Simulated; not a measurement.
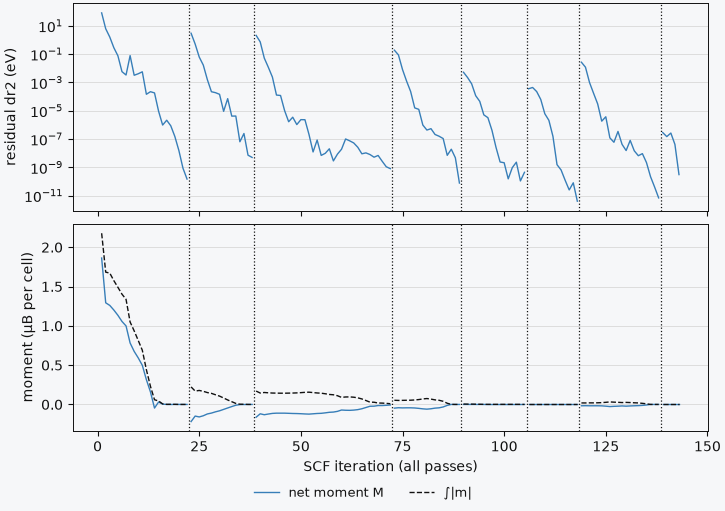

The plot shows the SCF iterations of a calculation: density residual dr2, magnetic moments. Each stretch between dotted lines is the SCF of one geometry step of a relaxation. dr2 is the charge part; the magnetisation has a residual of its own. Passes 6 and 8 re-solve the same geometry on a plane-wave basis chosen afresh for the new cell.

CrB$_{2}$RuN (P4/mmm, 5 atoms in the cell); DFT PBE, scalar-relativistic, plane waves, PAW; cutoff 420 eV, 6×6×6 k-mesh, Gaussian smearing of 0.1 eV, collinear spins.

### How did this run end?

Converged, in 143 iterations in all. There are 8 passes, of 22, 16, 34, 17, 16, 13, 20 and 5 iterations. In pass 3, the residual falls unevenly and jumps up by a factor of two or more 7 times on the way down. The program keeps the magnetisation out of the quasi-Newton mixer until iteration 6 and then restarts the mixer with it. The state reached needn't be the lowest one. The relaxation met its thresholds.

### How do the moments develop?

The net moment goes from 1.9 to 0.0 μB per cell. ∫|m| ends at 0.0 μB, so the magnetism dies out.

The PBE cell relaxation behind this (5 atoms in its input) took 3 min (wall time) on one thread of Arm Neoverse N1, with a peak memory of 0.41 GiB. Command: `dft run input.yaml --threads 1 --pin off --max-ram 2560MiB --backend cpu --events-out ev --progress --plain --runs-dir out`. The host was shared with other jobs. The program was a development build.
